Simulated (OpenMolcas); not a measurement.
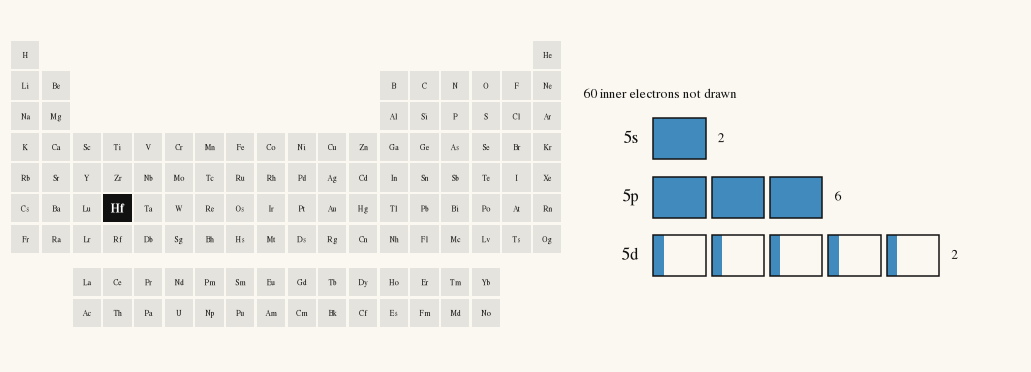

Figure 1. Left, the place of hafnium in the periodic table; right, the outer shells of the leading configuration of the lowest level: a box for each of the 2l + 1 orbitals, shaded by the share of the shell that is filled, with the electron count at the right.

# Hf²⁺: multiconfigurational calculation

- system: Hf²⁺.
- method: state-averaged SS-CASPT2, IPEA shift 0.1, sigma2 shift 0.4 hartree, closed shells 5s 5p correlated, active space 2 electrons in the shell 5d, basis ANO-RCC-VTZP, DKH3 scalar Hamiltonian, spin-orbit coupling by RASSI with atomic mean-field integrals (OpenMolcas)

Summary:

- outcome: converged; degenerate states are split by up to 499 cm⁻¹
- lowest level: 5d² ³F₂
- first excited level: 5d² ³F₃, 3,161 cm⁻¹
- energy of the lowest spin-free term: −15075.55898 hartree
- energy of the lowest spin-orbit level: −15075.57714 hartree
- CASPT2 correlation energy: −0.2123 hartree
- largest spread among components of a term: 499.4 cm⁻¹
- lowest reference weight: 0.953
- hardware: 1 thread of Intel Xeon (Granite Rapids), 64 GiB of memory available, shared host
- wall time: 8.1 s

Remarks:

The components of ¹G, which symmetry makes degenerate, are split by 499 cm⁻¹ in CASPT2, and those of 1 more by over 50 cm⁻¹. This is an artefact; the levels of such states rest on averages and are uncertain by about as much. Limits: only configurations of the active space are included; spin-free states above about 32,000 cm⁻¹ are left out of the spin-orbit step; some levels are strong mixtures of terms (leading term under 70 %).

Input:
```
&GATEWAY
Coord
1

Hf 0.0 0.0 0.0
Basis=ANO-RCC-VTZP
Group=XYZ
NoMove
AngMom=0.0 0.0 0.0
AMFI
&SEWARD
Relativistic=R03O02
&RASSCF
FileOrb=start.orb
Symmetry=1
Spin=3
nActEl=2 0 0
Inactive=15 19
Ras2=5 0
CIRoot=10 10 1
SDav=10
CIMx=300
Iter=120 100
PrWF=0.3
OrbListing=Nothing
MaxOrb=0
Atom
>>> COPY $Project.JobIph JOB001
&RASSCF
FileOrb=start.orb
Symmetry=1
Spin=1
nActEl=2 0 0
Inactive=15 19
Ras2=5 0
CIRoot=15 15 1
SDav=15
CIMx=300
Iter=120 100
PrWF=0.3
OrbListing=Nothing
MaxOrb=0
Atom
CIOnly
>>> COPY $Project.JobIph JOB002
&RASSI
NrOfJobIphs=2 10 14
1 2 3 4 5 6 7 8 9 10
1 2 3 4 5 6 7 8 9 10 11 12 13 14
IphNames
JOB001
JOB002
EJob
SpinOrbit
DIPRint=1.0
SOCoupling=1000.0
Subsets=2
MEES
Property=10
'ANGMOM' 1 'ANGMOM' 2 'ANGMOM' 3 'MLTPL  1' 1 'MLTPL  1' 2 'MLTPL  1' 3
'AMFI' 1 'AMFI' 2 'AMFI' 3 'MLTPL  2' 6
SOProperty=3
'ANGMOM' 1 'ANGMOM' 2 'ANGMOM' 3
>>> COPY JOB001 $Project.JobIph
&CASPT2
Multistate=10 1 2 3 4 5 6 7 8 9 10
NoMult
Frozen=14 16
IPEA=0.1
Sig2=0.4
MaxIter=60
WThr=0.0 0.3 0.05
PrWF=0.5
NoMix
>>> COPY JOB002 $Project.JobIph
&CASPT2
Multistate=14 1 2 3 4 5 6 7 8 9 10 11 12 13 14
NoMult
Frozen=14 16
IPEA=0.1
Sig2=0.4
MaxIter=60
WThr=0.0 0.3 0.05
PrWF=0.5
NoMix
```

The file start.orb holds starting orbitals from an earlier step. A driver script formed the levels outside the program, from RASSI's spin-orbit matrix and the CASPT2 energies (for multi-state variants, the effective Hamiltonian), averaged over the components of each term or state. The log and the time are those of the CASPT2 step.

Launched with:
```bash
OMP_NUM_THREADS=1 MOLCAS_MEM=2252 MOLCAS_PROJECT=a pymolcas a.inp > a.log  # once for each step of the input, in one work folder
```

Log (extracts):
```
--- CASPT2 ---
Orbital specifications:
      -----------------------

      Symmetry species                           1   2
                                                ag  au
      Frozen orbitals                           14  16
      Inactive orbitals                          1   3
      Active orbitals                            5   0
      Secondary orbitals                        31  34
      Deleted orbitals                           0   0
      Number of basis functions                 51  53
Type of calculation                        SS-CASPT2
      Fock operator                              state-specific
      IPEA shift                                 0.10
      Real shift                                 0.00
      Imaginary shift                            0.00
      Sigma^2 regularizer                        0.40
      The input orbitals will be transformed to quasi-canonical
Reference energy:      -15075.3466322257
      E2 (Non-variational):      -0.2131803132
      Shift correction:          -0.0000271692
      E2 (Variational):          -0.2132074824
      Total energy:          -15075.5598397081
      Residual norm:              0.0000001736
      Reference weight:           0.95854
      Contributions to the CASPT2 correlation energy
      Active & Virtual Only:         -0.0043081551
      One Inactive Excited:          -0.0686783130
      Two Inactive Excited:          -0.1401938451
Reference energy:      -15075.3466322257
      E2 (Non-variational):      -0.2117442233
      Shift correction:          -0.0000143964
      E2 (Variational):          -0.2117586197
      Total energy:          -15075.5583908454
      Residual norm:              0.0000001333
      Reference weight:           0.95944
      Contributions to the CASPT2 correlation energy
      Active & Virtual Only:         -0.0040814504
      One Inactive Excited:          -0.0678727686
      Two Inactive Excited:          -0.1397900043
::    CASPT2 Root  1     Total energy: -15075.55983971
::    CASPT2 Root  2     Total energy: -15075.55839085
::    CASPT2 Root  3     Total energy: -15075.55907539
::    CASPT2 Root  4     Total energy: -15075.55879740
::    CASPT2 Root  5     Total energy: -15075.55813648
::    CASPT2 Root  6     Total energy: -15075.55981632
::    CASPT2 Root  7     Total energy: -15075.55880021
::    CASPT2 Root  8     Total energy: -15075.52213962
::    CASPT2 Root  9     Total energy: -15075.52213962
::    CASPT2 Root 10     Total energy: -15075.52213962
--- CASPT2 ---
Orbital specifications:
      -----------------------

      Symmetry species                           1   2
                                                ag  au
      Frozen orbitals                           14  16
      Inactive orbitals                          1   3
      Active orbitals                            5   0
      Secondary orbitals                        31  34
      Deleted orbitals                           0   0
      Number of basis functions                 51  53
Type of calculation                        SS-CASPT2
      Fock operator                              state-specific
      IPEA shift                                 0.10
      Real shift                                 0.00
      Imaginary shift                            0.00
      Sigma^2 regularizer                        0.40
      The input orbitals will be transformed to quasi-canonical
Reference energy:      -15075.3092172139
      E2 (Non-variational):      -0.2218482803
      Shift correction:          -0.0004461778
      E2 (Variational):          -0.2222944581
      Total energy:          -15075.5315116720
      Residual norm:              0.0000002337
      Reference weight:           0.95300
      Contributions to the CASPT2 correlation energy
      Active & Virtual Only:         -0.0131221895
      One Inactive Excited:          -0.0659704202
      Two Inactive Excited:          -0.1427556706
Reference energy:      -15075.3092172139
      E2 (Non-variational):      -0.2218509246
      Shift correction:          -0.0004459210
      E2 (Variational):          -0.2222968456
      Total energy:          -15075.5315140595
      Residual norm:              0.0000001790
      Reference weight:           0.95300
      Contributions to the CASPT2 correlation energy
      Active & Virtual Only:         -0.0131220824
      One Inactive Excited:          -0.0659583765
      Two Inactive Excited:          -0.1427704657
::    CASPT2 Root  1     Total energy: -15075.53151167
::    CASPT2 Root  2     Total energy: -15075.53151406
::    CASPT2 Root  3     Total energy: -15075.53152885
::    CASPT2 Root  4     Total energy: -15075.53151707
::    CASPT2 Root  5     Total energy: -15075.53151387
::    CASPT2 Root  6     Total energy: -15075.51061287
::    CASPT2 Root  7     Total energy: -15075.50848867
::    CASPT2 Root  8     Total energy: -15075.50843829
::    CASPT2 Root  9     Total energy: -15075.51071373
::    CASPT2 Root 10     Total energy: -15075.50906767
::    CASPT2 Root 11     Total energy: -15075.50872913
::    CASPT2 Root 12     Total energy: -15075.50891659
::    CASPT2 Root 13     Total energy: -15075.51021377
::    CASPT2 Root 14     Total energy: -15075.50975906
```

Spin-orbit levels, grouped by J and assigned:

```csv
Configuration,Level,E (cm⁻¹),LS purity (%),Landé g
5d²,³F₂,0,93,0.690
5d²,³F₃,"3,161",100,1.084
5d²,³F₄,"6,151",97,1.242
5d²,¹D₂,"9,222",66,1.121
5d²,³P₀,"10,420",100,–
5d²,³P₁,"11,250",100,1.501
5d²,³P₂,"14,370",72,1.356
5d²,¹G₄,"15,170",97,1.009
```

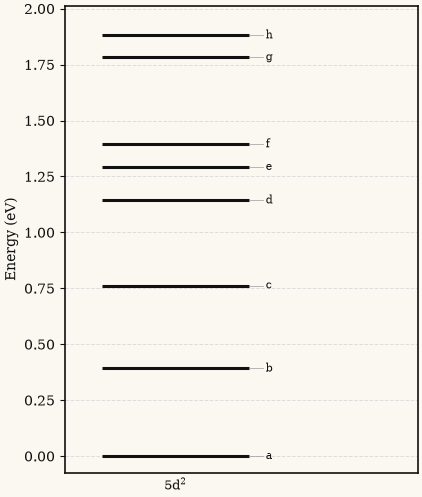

Figure 2. The lowest computed levels of Hf²⁺ (hafnium, Z = 72), 8 of them lettered. a: 5d² ³F₂ at 0; b: 5d² ³F₃ at 0.392 eV; c: 5d² ³F₄ at 0.763 eV; d: 5d² ¹D₂ at 1.14 eV; e: 5d² ³P₀ at 1.29 eV; f: 5d² ³P₁ at 1.39 eV; g: 5d² ³P₂ at 1.78 eV; h: 5d² ¹G₄ at 1.88 eV.

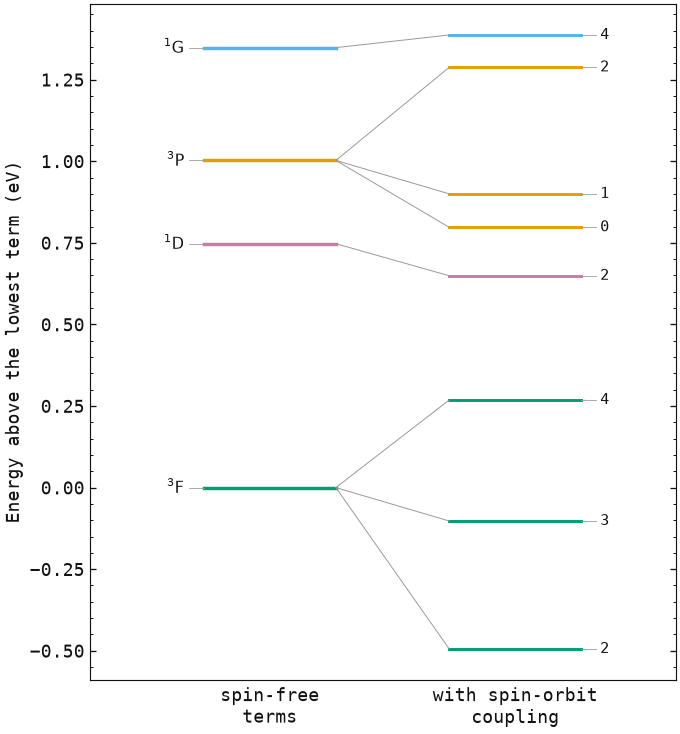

Figure 3. Terms of Hf III (Hf²⁺) without and with spin-orbit coupling; numbers at the right are J. ³F (at 0) splits over 0.763 eV into J = 2, 3, 4 from the bottom up (normal); ¹D (at 0.747 eV) gives the one level J = 2; ³P (at 1.00 eV) splits over 0.490 eV into J = 0, 1, 2 from the bottom up (normal); ¹G (at 1.35 eV) gives the one level J = 4. The ground level lies 0.494 eV below the lowest term.
